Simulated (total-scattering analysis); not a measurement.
# Liquid pyrrole: G(r) peak by peak

Liquid pyrrole at 320 K, in a periodic box of 720 atoms; classical molecular dynamics, MMFF94 bonds, angles, torsions, charges and radii (Halgren, J. Comput. Chem. 17, 490 (1996)) in harmonic and 12-6 forms. The density is 0.97 g/cm³, the mean pressure 0.1 GPa at fixed volume. All curves are averages over 8.0 ps.

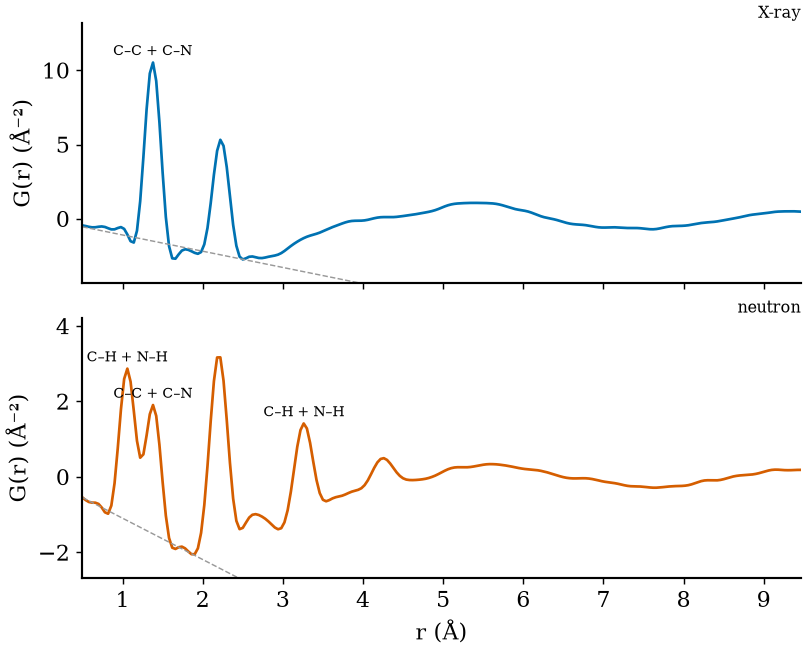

In the X-ray curve the peak at 1.37 Å comes mainly from C–C and C–N pairs together. In the neutron curve the peak at 1.06 Å comes mainly from C–H and N–H pairs together, that at 1.38 Å from C–C and C–N pairs together and that at 3.26 Å from C–H and N–H pairs together. X-rays bring out C–C (44 % of their weight at Q = 0, 15 % for neutrons), neutrons H–H (23 % against 2 %). Hydrogen is taken as deuterium. At small r no two atoms meet, and G(r) follows −4πρ₀r (dashed) with ρ₀ = 0.0871 atoms per Å³. Measured curves are checked by that slope. The curves include the broadening of a measurement up to Q = 25 Å⁻¹ with a Lorch window.

Measured cost: 1.7 min on 1 thread of Arm Neoverse V2, shared host (LAMMPS, dynamics of 48300 steps in all, H5C4N, 720 atoms).

[The MMFF94 radii named for the starting cell were scaled by 0.96; in molecules described by MMFF94, hydrogen bound to N, O or S took a small fixed 12-6 site in their place.]
